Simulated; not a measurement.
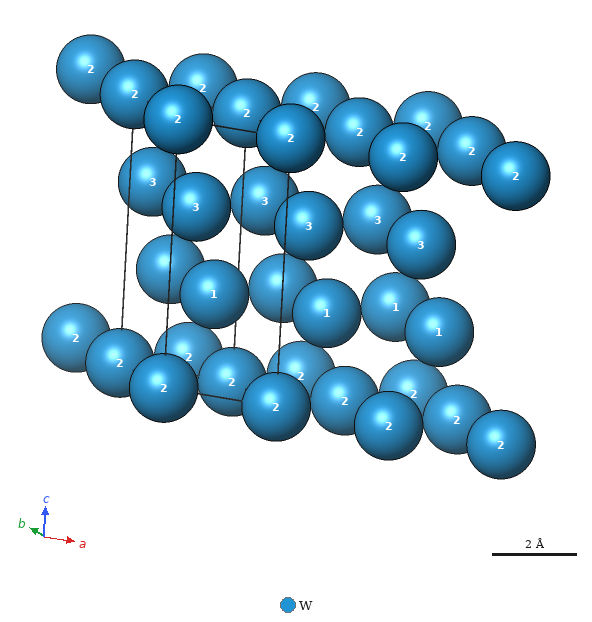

**Figure 1.** The input geometry (spheres-only view of the reduced cell, repeated 3 × 2 × 1, seen slightly off an axis; atoms are numbered from 1 in the order of the input).

**W: geometry relaxation**

System: W (R-3m, 3 atoms in the cell).
Method: DFT PBE, scalar-relativistic, plane waves, PAW, no spin polarisation.

The structure derives from an entry of the Crystallography Open Database. It belongs to a series of runs on one base structure; here: film's bulk on the substrate's plane, third vector and atoms relaxed. Figures and captions count atoms from 1; the log counts them from 0 in places.

Input file
```yaml
crystal:
  lattice:
    - [7.7354122101, 0.0, 0.0]
    - [-3.8677061051, 6.6990634827, 0.0]
    - [-2.5784707367, 0.0, 0.9279578566]
  atoms:
    - { symbol: W, position: [0.3333333333, 0.6666666667, 0.0] }
    - { symbol: W, position: [0.0, 0.0, 0.0] }
    - { symbol: W, position: [0.6666666667, 0.3333333333, 0.0] }
basis:
  ecutwfc: 420
kpoints:
  mp_grid: { grid: [6, 6, 36] }
hamiltonian:
  xc: pbe
scf:
  occupations: { method: gaussian, width: 0.1 }
output:
  forces: true
  stress: true
  eigenvalues: true
relax:
  adjacent_minimum: "off"
  f_tol: 0.01
  max_steps: 50
  cell: { fix: [a, b, gamma], stress_tol: 0.1 }
```

Hardware: 8 threads of Intel Xeon (Granite Rapids), 32 GiB of memory available, shared host.

Launched with:
```bash
dft run input.yaml --threads 8 --pin off --max-ram 20480MiB --backend cpu --events-out ev --progress --plain --runs-dir out
```

Log
```
basis.fft_grid_basis auto: the FFT boxes are laid along the combinations [[1, 0, 3], [1, 1, 1], [0, 0, 1]] of the cell's own vectors, 2.784, 6.885 and 2.740 Å long. The dense box has 25×48×20 points. Along the cell's own vectors, as sized, it would have 54×54×20, 2.43 times as many. Of the 12 symmetry operations that the crystal satisfies within crystal.symmetry.tolerance (time reversal apart; of a slab, those that keep its plane) the dense box along the cell's own vectors carries 12, and the one as laid loses 10 of those. basis.fft_grid_basis: typed keeps the cell's own vectors: state it where this run's energies or levels are differenced outside the engine with another run's, or held beside a run that keeps those vectors.
Engine: dft, x86_64-unknown-linux-gnu
Pseudopotentials: kind: paw
Pseudopotential: W, paw, valence charge 14, recommended cutoff 420 eV (normal), W.paw
Functional definition: PBE
  parameter kappa = 0.804
  parameter beta = 0.06672455060314922
  exchange = pbe_x(kappa = kappa, mu = beta*pi^2/3)
  correlation = pbe_c(beta = beta)
Crystal: 3 atoms, lattice volume = 48.087 Å³
Basis set: ecut = 420 eV, 949 PW (Γ), FFT grids on a1+3a3, a1+a2+a3, a3, exchange–correlation on 50×96×40 points (8 copies of the dense FFT grid, shifted against one another)
Bands: 26, of which v1, the nominal top of the filled ones, is band 21 counted from 1 (20 counted from 0)
Symmetry: 12 space group operations
Space group: R-3m (ITA 166), of the structure as read, at distance tolerance 3.6e-5 Å
k-points: 383 of 1296
Non-local potential: W, projectors of the file, l = 0: 3, l = 1: 2, l = 2: 2, l = 3: 1
PAW form: soft (Blöchl's): semilocal exchange-correlation on the pseudo side does not see the compensation charge
PAW one-centre angular grid: W, 590 points (default); XC on 64 Gauss nodes
Initial density: superposition of atomic densities (neutral atoms: chi_scale 0, normalization atom), corrected by the library's trained network
Initial wavefunctions: pseudopotential atomic-orbital guess
Functional: x = pbe(κ = 0.804, μ = 0.2195149727645171), c = pbe(β = 0.06672455060314922)
SCF iter   1: F=—  HF=-31154.459548 eV  |F-HF|=—  |Δ(HF+E_count)|=         —  Δρ=1.88e-3  dr2=7.04e-4  ethr=1.77e-3  ⟨swp⟩=4.9  Hψ=40459  notcnv=0
preconditioner: auto → Kerker (q_TF=auto, 2.667 Å⁻¹)  [metal: Δε(μ)=0.017 eV  Ē_g=5.424 eV  σ=0.100 eV  W_gap=0.10  n_scr=12 (ndim 8)  ℏωp=22.7 eV  f_vac=0.000  D(μ)=1.79/eV (n_scr^D=12)]
SCF iter   2: F=—  HF=-31154.459783 eV  |F-HF|=—  |Δ(HF+E_count)|=   2.35e-4  Δρ=1.07e-3  dr2=2.34e-4  ethr=1.68e-6  ⟨swp⟩=2.2  Hψ=20699  notcnv=0
SCF iter   3: F=—  HF=-31154.459844 eV  |F-HF|=—  |Δ(HF+E_count)|=   6.11e-5  Δρ=1.11e-4  dr2=2.24e-6  ethr=5.57e-7  ⟨swp⟩=2.0  Hψ=16358  notcnv=0
SCF iter   4: F=—  HF=-31154.459828 eV  |F-HF|=—  |Δ(HF+E_count)|=   1.60e-5  Δρ=2.60e-5  dr2=1.68e-7  ethr=5.32e-9  ⟨swp⟩=2.8  Hψ=17956  notcnv=0
iter 5 did not close the SCF: its close was put off for the readings that it lacked (scf_convergence_deferred on its scf_iter line)
SCF iter   5: F=-31154.459829 eV  HF=-31154.459829 eV  |F-HF|=1.09e-10  |Δ(HF+E_count)|=   3.28e-8  Δρ=3.81e-6  dr2=3.97e-9  ethr=4.01e-10  ⟨swp⟩=1.6  Hψ=12162  notcnv=0
SCF iter   6: F=-31154.459829 eV  HF=-31154.459829 eV  |F-HF|=1.82e-11  |Δ(HF+E_count)|=  3.46e-10  Δρ=3.61e-7  dr2=2.60e-11  ethr=9.45e-12  ⟨swp⟩=3.3  Hψ=30871  notcnv=0
SCF 1 converged in 6 iterations: F = -31154.459829 eV  dr2 = 2.60e-11
  greatest PAW one-centre occupation: 1.000 electrons in one spin orbital (limit 2), on the W atom at site 2 (counted from 0), in its partial waves of l = 0
relax step   1: F+E_penalty+E_count = -31154.45982850 eV  Δ(F+E_penalty+E_count) = +0.000e0 eV  max|allowed force component| = 3.266e-27 eV/Å  Δτ_max = 0.0000 Å  P = +2.077 GPa  Ω = 48.087 Å³  fix = [a, b, gamma]  reactions: a +3.087, b +4.631 GPa; gamma -0.891 GPa/rad  (6 SCF iters, dr2 threshold 1.00e-7 eV, accepted)
Crystal: 3 atoms, lattice volume = 47.655 Å³
Basis set: ecut = 420 eV, 933 PW (Γ), FFT grids on a1+3a3, a1+a2+a3, a3, exchange–correlation on 50×96×40 points (8 copies of the dense FFT grid, shifted against one another)
Initial density: handed on by an earlier stage of this run
Initial wavefunctions: those handed on with the density
iter 1 solved again at ethr=1.30e-6 eV; its pass at ethr=3.10e-3 eV (dr2=5.46e-4 eV) is discarded
SCF iter   1: F=—  HF=-31154.458676 eV  |F-HF|=—  |Δ(HF+E_count)|=         —  Δρ=1.48e-3  dr2=6.84e-4  ethr=1.30e-6  ⟨swp⟩=2.6  Hψ=55955  notcnv=0
preconditioner: auto → Kerker (q_TF=auto, 2.671 Å⁻¹)  [metal: Δε(μ)=0.008 eV  Ē_g=5.477 eV  σ=0.100 eV  W_gap=0.04  n_scr=12 (ndim 8)  ℏωp=22.8 eV  f_vac=0.000  D(μ)=1.63/eV (n_scr^D=12)]
SCF iter   2: F=—  HF=-31154.458548 eV  |F-HF|=—  |Δ(HF+E_count)|=   1.28e-4  Δρ=8.62e-4  dr2=2.42e-4  ethr=1.30e-6  ⟨swp⟩=1.0  Hψ=9962  notcnv=0
SCF iter   3: F=—  HF=-31154.458468 eV  |F-HF|=—  |Δ(HF+E_count)|=   8.03e-5  Δρ=7.26e-5  dr2=1.17e-6  ethr=5.77e-7  ⟨swp⟩=2.3  Hψ=13677  notcnv=0
SCF iter   4: F=-31154.458468 eV  HF=-31154.458468 eV  |F-HF|=5.96e-9  |Δ(HF+E_count)|=   1.52e-7  Δρ=9.79e-6  dr2=1.47e-8  ethr=7.14e-10  ⟨swp⟩=6.0  Hψ=40200  notcnv=0
SCF 2 converged in 4 iterations: F = -31154.458468 eV  dr2 = 1.47e-8
relax step   2: F+E_penalty+E_count = -31154.45846812 eV  Δ(F+E_penalty+E_count) = +1.360e-3 eV  max|allowed force component| = 2.025e-27 eV/Å  Δτ_max = 0.0000 Å  P = +4.878 GPa  Ω = 47.655 Å³  energy of the carried Pulay correction = +2.026e-4 eV  fix = [a, b, gamma]  (4 SCF iters, dr2 threshold 3.00e-7 eV, rejected (line search))
Crystal: 3 atoms, lattice volume = 47.935 Å³
Basis set: ecut = 420 eV, 941 PW (Γ), FFT grids on a1+3a3, a1+a2+a3, a3, exchange–correlation on 50×96×40 points (8 copies of the dense FFT grid, shifted against one another)
iter 1 solved again at ethr=4.81e-7 eV; its pass at ethr=3.10e-3 eV (dr2=2.02e-4 eV) is discarded
SCF iter   1: F=—  HF=-31154.460730 eV  |F-HF|=—  |Δ(HF+E_count)|=         —  Δρ=9.52e-4  dr2=2.87e-4  ethr=4.81e-7  ⟨swp⟩=2.7  Hψ=54662  notcnv=0
preconditioner: auto → Kerker (q_TF=auto, 2.669 Å⁻¹)  [metal: Δε(μ)=0.007 eV  Ē_g=5.445 eV  σ=0.100 eV  W_gap=0.04  n_scr=12 (ndim 8)  ℏωp=22.8 eV  f_vac=0.000  D(μ)=1.74/eV (n_scr^D=12)]
SCF iter   2: F=—  HF=-31154.460678 eV  |F-HF|=—  |Δ(HF+E_count)|=   5.27e-5  Δρ=5.51e-4  dr2=9.96e-5  ethr=4.81e-7  ⟨swp⟩=1.0  Hψ=9974  notcnv=0
SCF iter   3: F=—  HF=-31154.460641 eV  |F-HF|=—  |Δ(HF+E_count)|=   3.70e-5  Δρ=4.71e-5  dr2=5.72e-7  ethr=2.37e-7  ⟨swp⟩=2.3  Hψ=13559  notcnv=0
SCF iter   4: F=—  HF=-31154.460640 eV  |F-HF|=—  |Δ(HF+E_count)|=   7.04e-7  Δρ=7.55e-6  dr2=8.27e-9  ethr=1.36e-9  ⟨swp⟩=2.3  Hψ=16983  notcnv=0
SCF iter   5: F=—  HF=-31154.460640 eV  |F-HF|=—  |Δ(HF+E_count)|=   2.70e-9  Δρ=7.94e-7  dr2=1.28e-10  ethr=1.97e-11  ⟨swp⟩=2.3  Hψ=15742  notcnv=0
SCF iter   6: F=-31154.460640 eV  HF=-31154.460640 eV  |F-HF|=1.09e-11  |Δ(HF+E_count)|=  7.64e-11  Δρ=1.08e-7  dr2=2.21e-12  ethr=1.00e-12  ⟨swp⟩=4.1  Hψ=30821  notcnv=0
the search or the solves at the SCF's close seem to have found levels that the self-consistency loop had missed (the run counts 2). By its estimate they hold under 1e-12 electrons; where the run keeps them, the occupations were computed again with them
SCF 3 converged in 6 iterations: F = -31154.460640 eV  dr2 = 2.21e-12
relax step   3: F+E_penalty+E_count = -31154.46063985 eV  Δ(F+E_penalty+E_count) = -8.114e-4 eV  max|allowed force component| = 9.172e-28 eV/Å  Δτ_max = 0.0000 Å  P = +3.046 GPa  Ω = 47.935 Å³  energy of the carried Pulay correction = +7.115e-5 eV  fix = [a, b, gamma]  reactions: a +3.680, b +5.520 GPa; gamma -1.062 GPa/rad  (6 SCF iters, accepted)
Initial wavefunctions: pseudopotential atomic-orbital guess (no wavefunctions were taken with the density)
iter 1 solved again at ethr=7.06e-9 eV; its pass at ethr=3.10e-3 eV (dr2=2.96e-6 eV) is discarded
SCF iter   1: F=—  HF=-31154.460580 eV  |F-HF|=—  |Δ(HF+E_count)|=         —  Δρ=1.06e-5  dr2=7.44e-9  ethr=7.06e-9  ⟨swp⟩=4.1  Hψ=70302  notcnv=0
preconditioner: auto → Kerker (q_TF=auto, 2.669 Å⁻¹)  [metal: Δε(μ)=0.032 eV  Ē_g=5.445 eV  σ=0.100 eV  W_gap=0.18  n_scr=12 (ndim 8)  ℏωp=22.8 eV  f_vac=0.000  D(μ)=1.74/eV (n_scr^D=12)]
SCF iter   2: F=—  HF=-31154.460572 eV  |F-HF|=—  |Δ(HF+E_count)|=   8.06e-6  Δρ=5.60e-6  dr2=2.03e-9  ethr=1.77e-11  ⟨swp⟩=2.4  Hψ=16661  notcnv=0
SCF iter   3: F=-31154.460572 eV  HF=-31154.460572 eV  |F-HF|=1.09e-11  |Δ(HF+E_count)|=   1.02e-9  Δρ=3.55e-7  dr2=1.18e-11  ethr=1.00e-12  ⟨swp⟩=4.2  Hψ=43841  notcnv=0
SCF 4 converged in 3 iterations: F = -31154.460572 eV  dr2 = 1.18e-11
relax step   4: F+E_penalty+E_count = -31154.46057244 eV  Δ(F+E_penalty+E_count) = +6.741e-5 eV  max|allowed force component| = 5.409e-27 eV/Å  Δτ_max = 0.0000 Å  P = +3.046 GPa  Ω = 47.935 Å³  fix = [a, b, gamma]  reactions: a +3.680, b +5.521 GPa; gamma -1.062 GPa/rad  stress off target by 6.15e-2 GPa on what of the cell is left free  SCF on the basis re-selected at this cell (its energy is not comparable with the rows above)  (3 SCF iters)
```

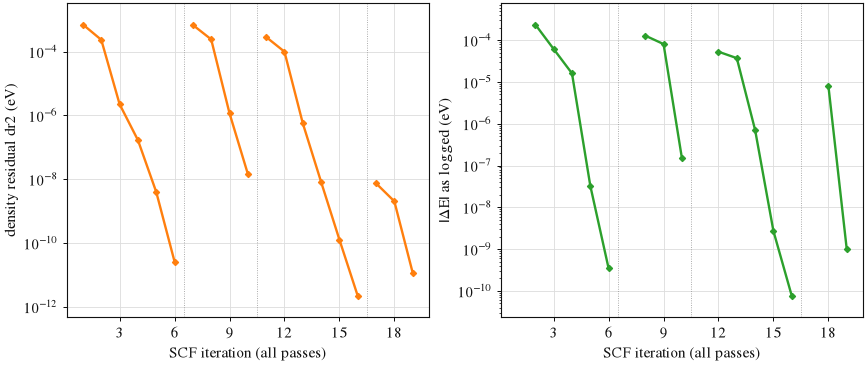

**Figure 2.** Convergence of the self-consistent field: density residual dr2 and size of the energy change against the SCF iteration. The dotted lines part the SCF passes of the relaxation: geometry steps, rejected trials and re-solves on a re-selected basis. The passes take 6, 4, 6 and 3 iterations.

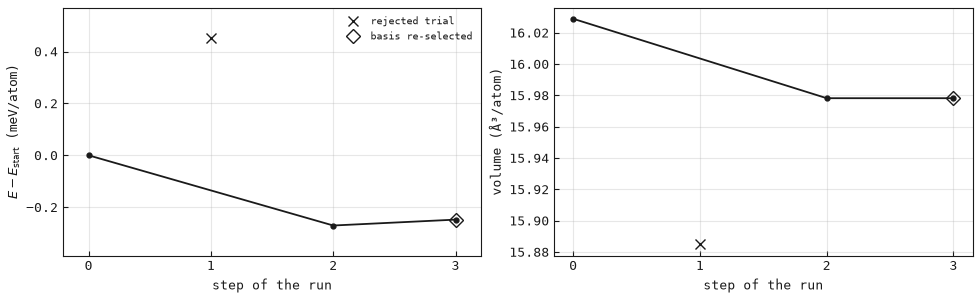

**Figure 3.** Progress of the relaxation, step by step (the first geometry is step 0 here and step 1 in the log). After 2 geometry steps the energy has fallen by 0.3 meV per atom. All forces vanish by symmetry, so only the cell relaxes. Pressure: 2.08 GPa at the start and 3.05 GPa at the end. The line search rejected the trial step at point 1 (counted from 0) and went back. No atom moves by more than 0.005 Å relative to the cell. The volume changes by −0.3 %, with a 2.740 → 2.739 Å (0.0 %), b 2.784 → 2.775 Å (−0.3 %), c 6.885 → 6.884 Å (0.0 %). Among the contacts that change: W1–W1 2.784 → 2.775 Å. The space group stays R-3m (No. 166). A last SCF at the same geometry on a re-selected plane-wave basis shifts the energy by +0.0 meV per atom. (Atoms are counted from 1 in the order of the input.)

```
basis re-selected at this cell: Δ(F+E_penalty+E_count) = +6.741e-5 eV, ΔP = +0.000 GPa vs the last step (what re-selecting the basis moved, of the pressure what is left beyond the Pulay correction that the steps carried, after the strain that the cell walked since its last selection, with what the two solves' SCF thresholds leave and, on support functions, any second-order correction that the steps lacked; it is no measure of the basis error at this ecutwfc). This SCF's stress stands 6.15e-2 GPa from its target on what of the cell is left free (relax.cell.stress_tol is 1.00e-1 GPa) and its largest allowed force component is 5.41e-27 eV/Å (relax.f_tol is 1.00e-2 eV/Å): within both
SCF converged after 3 iterations
Free energy (F): -31154.460572 eV
Harris-Foulkes:  -31154.460572 eV  (|F-HF|=1.09e-11)
Internal energy: -31154.451894 eV  (E = F + TS)
E sigma→0 (E₀):  -31154.456233 eV
Entropy (-TS):   -0.008679 eV (-2.893 meV/atom)
Fermi energy:    22.426306 eV
--- Per-component energies (eV) ---
  E_band       = -252.363033
  E_kinetic    = 1350.010523
  E_local      = -1812.485975  (includes V_loc(G=0)·N_el)
  E_nonlocal   = 0.931504
  E_hartree    = 650.266815
  E_xc         = -801.014402
  E_vxc        = -716.623196  (∫ρ·V_xc dr)
  E_paw        = -25687.293728  (= ΣΔE_a)
  E_vpaw       = -374.729404  (= ΣTr[D̂ρ^β])
  E_aug_tail   = -0.000177  (compensation charges beyond the density's cutoff)
  E_ewald      = -4854.866452
  E_smearing   = -0.008679  (= −TS)
  E_closure    = 0.000000  (closes the sum)
  Σ components = -31154.460572   (vs F -31154.460572, Δ=0.00e0)
--- Forces (eV/Å), atoms counted from 1 ---
  atom   1  W      0.00000000     0.00000000     0.00000000
  atom   2  W      0.00000000     0.00000000     0.00000000
  atom   3  W      0.00000000     0.00000000     0.00000000
  max |Σ_I F_I| component: 8.11e-27 eV/Å
--- Stress (GPa, compression-positive) ---
        4.600486       0.000000       0.000001
        0.000000       4.600484       0.000000
        0.000001       0.000000      -0.061517
  P = ⅓ Tr σ = 3.0465 GPa (30.465 kbar)
--- Band table (eV; the first three rows and the last of 383) ---
  k-point 0: bands = ["-51.6961", "-51.5951", "-51.5951", "-16.2765", "-16.2765", "-15.6318", "-15.6318", "-15.3315", "-15.3199", "-15.3199", "-15.2952", "-15.2952", "12.8343", "16.0712", "16.0712", "19.4004", "19.4004", "20.9919", "20.9919", "21.1022", "21.1022", "21.3711", "24.3417", "24.3417", "24.6587", "24.6587"]
  k-point 1: bands = ["-51.6907", "-51.5917", "-51.5917", "-16.2718", "-16.2718", "-15.6498", "-15.6498", "-15.3934", "-15.3497", "-15.3497", "-15.3027", "-15.3027", "13.0511", "16.2730", "16.2730", "19.4965", "19.4965", "20.7268", "20.7268", "20.9970", "20.9970", "21.6134", "23.9957", "23.9957", "24.5788", "24.5788"]
  k-point 2: bands = ["-51.6754", "-51.5825", "-51.5825", "-16.2658", "-16.2658", "-15.7082", "-15.7082", "-15.5608", "-15.4129", "-15.4129", "-15.3259", "-15.3259", "13.6681", "16.7950", "16.7950", "19.5555", "19.5555", "20.3786", "20.3786", "20.6802", "20.6802", "22.3410", "23.4768", "23.4768", "24.4611", "24.4611"]
  k-point 382: bands = ["-51.5817", "-51.5777", "-51.5600", "-16.4770", "-16.4006", "-16.2962", "-15.9702", "-15.6798", "-15.6783", "-15.4607", "-15.3411", "-15.3122", "16.2378", "16.3990", "17.8407", "19.0147", "19.2001", "19.3196", "20.3193", "21.3097", "22.0380", "24.3430", "24.6032", "24.8016", "25.5602", "25.6032"]
--- Relaxed structure (3 steps of the walk, 2 accepted, 1 SCFs on fresh bases) ---
  F+E_penalty+E_count = -31154.46057244 eV   max|allowed force component| = 5.409e-27 eV/Å   (the final SCF, on the basis selected at the relaxed cell)
  cell:  # Å, volume = 47.9346 Å³
    - [7.7354122101, 2.8867712708564952e-11, -3.658250913955692e-8]
    - [-3.867706105075, 6.699063482685566, 1.829125552173837e-8]
    - [-2.578470741088522, -9.622438633736145e-12, 0.925021745923174]
  atoms:
    - { symbol: W, position: [0.33333333333333337, 0.6666666666666667, -3.1194912851285996e-26] }
    - { symbol: W, position: [-3.0463792570324826e-42, -6.092758514025587e-42, 6.284311093694068e-57] }
    - { symbol: W, position: [0.6666666666666669, 0.33333333333333337, 0.0] }
```

Trajectory as extended XYZ (Å, eV, eV/Å), 4 frames, from step=1 to step=4
```
3
Lattice="7.7354 0.0000 0.0000 -3.8677 6.6991 0.0000 -2.5785 0.0000 0.9280" Properties=species:S:1:pos:R:3:forces:R:3 step=1 energy=-31154.45983 pressure_GPa=2.08
W     0.0000    4.4660    0.0000    0.0000   0.0000   0.0000
W     0.0000    0.0000    0.0000    0.0000   0.0000   0.0000
W     3.8677    2.2330    0.0000    0.0000   0.0000   0.0000
3
Lattice="7.7354 0.0000 0.0000 -3.8677 6.6991 0.0000 -2.5785 0.0000 0.9196" Properties=species:S:1:pos:R:3:forces:R:3 step=2 energy=-31154.45847 pressure_GPa=4.88 accepted=F
W     0.0000    4.4660    0.0000    0.0000   0.0000   0.0000
W     0.0000    0.0000    0.0000    0.0000   0.0000   0.0000
W     3.8677    2.2330    0.0000    0.0000   0.0000   0.0000
3
Lattice="7.7354 0.0000 0.0000 -3.8677 6.6991 0.0000 -2.5785 0.0000 0.9250" Properties=species:S:1:pos:R:3:forces:R:3 step=3 energy=-31154.46064 pressure_GPa=3.05
W     0.0000    4.4660    0.0000    0.0000   0.0000   0.0000
W     0.0000    0.0000    0.0000    0.0000   0.0000   0.0000
W     3.8677    2.2330    0.0000    0.0000   0.0000   0.0000
3
Lattice="7.7354 0.0000 0.0000 -3.8677 6.6991 0.0000 -2.5785 0.0000 0.9250" Properties=species:S:1:pos:R:3:forces:R:3 step=4 energy=-31154.46057 pressure_GPa=3.05
W     0.0000    4.4660    0.0000    0.0000   0.0000   0.0000
W     0.0000    0.0000    0.0000    0.0000   0.0000   0.0000
W     3.8677    2.2330    0.0000    0.0000   0.0000   0.0000
```

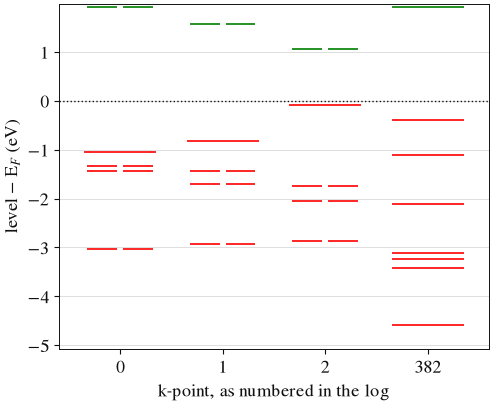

**Figure 4.** Kohn–Sham levels near the Fermi level (dotted) at the few k-points that the log prints; levels within 0.02 eV of each other stand side by side. The system is metallic on the full mesh.

Summary

```json
{"quantity": "outcome", "value": "converged"}
{"quantity": "space group (tolerance 0.01 Å)", "value": "R-3m (166)"}
{"quantity": "electrons treated", "value": "42"}
{"quantity": "free energy", "value": "−31154.4606 eV"}
{"quantity": "Fermi energy", "value": "22.426 eV"}
{"quantity": "gap on the k-point mesh", "value": "none (metallic)"}
{"quantity": "pressure", "value": "3.05 GPa"}
{"quantity": "final volume", "value": "47.93 Å³"}
{"quantity": "largest force (length of the vector) at the end", "value": "under 0.001 eV/Å"}
{"quantity": "final cell", "value": "a = 7.735 Å, b = 7.735 Å, c = 2.739 Å, α = 61.92°, β = 160.26°, γ = 120.00°"}
{"quantity": "wall time", "value": "11 s (CPU time 75 s)"}
{"quantity": "peak memory", "value": "0.76 GiB"}
```

Spin–orbit coupling is left out, which matters for W.
